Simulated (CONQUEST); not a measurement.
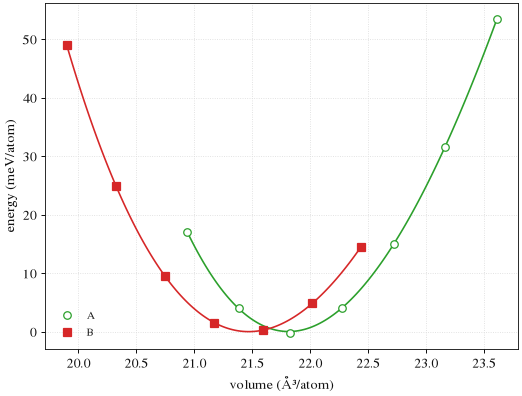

The figure compares two calculations of the energy against volume, each curve from its own zero. The first is for TePt, space group P6_3/mmc (No. 194).

The cell holds 8 atoms.

Calculation (CONQUEST 1.3): DFT in numerical atomic orbitals with pseudopotentials, no spin polarisation; energies at scaled volumes of the given cell, shape and fractions fixed, counted from the fit's minimum, third-order Birch-Murnaghan fit. Level: PBEsol.

k mesh 6×5×4; occupations Fermi–Dirac; smearing width 0.05 eV; potentials PseudoDojo NC PBEsol; program settings basis DZP, grid points 40,60,72.

In the second, Pt is replaced by Pd on all its sites, which gives TePd in the same structure.

**Which of A and B is the second calculation, and what did the change do?**

B. The equilibrium volume falls from 21.82 to 21.47 Å³/atom (−1.6 %) and the bulk modulus falls from 141 to 116 GPa (−18 %).

For TePt, limits of the calculation: spin-orbit coupling left out, heavy elements; shape and atomic fractions are frozen while scaling, which makes layered, chain and framework solids too stiff.

For TePd, limits of the calculation: shape and atomic fractions are frozen while scaling, which makes layered, chain and framework solids too stiff.

V0 and the bulk modulus come from third-order Birch–Murnaghan fits.

Of two timed runs behind this (PBEsol equation of state), the shorter took 12 min of wall time and the longer 15 min, on one thread of AMD EPYC 7R43 (Zen 3) or Intel Xeon 6975P-C (Granite Rapids). The hosts were shared with other jobs, which can slow a run.
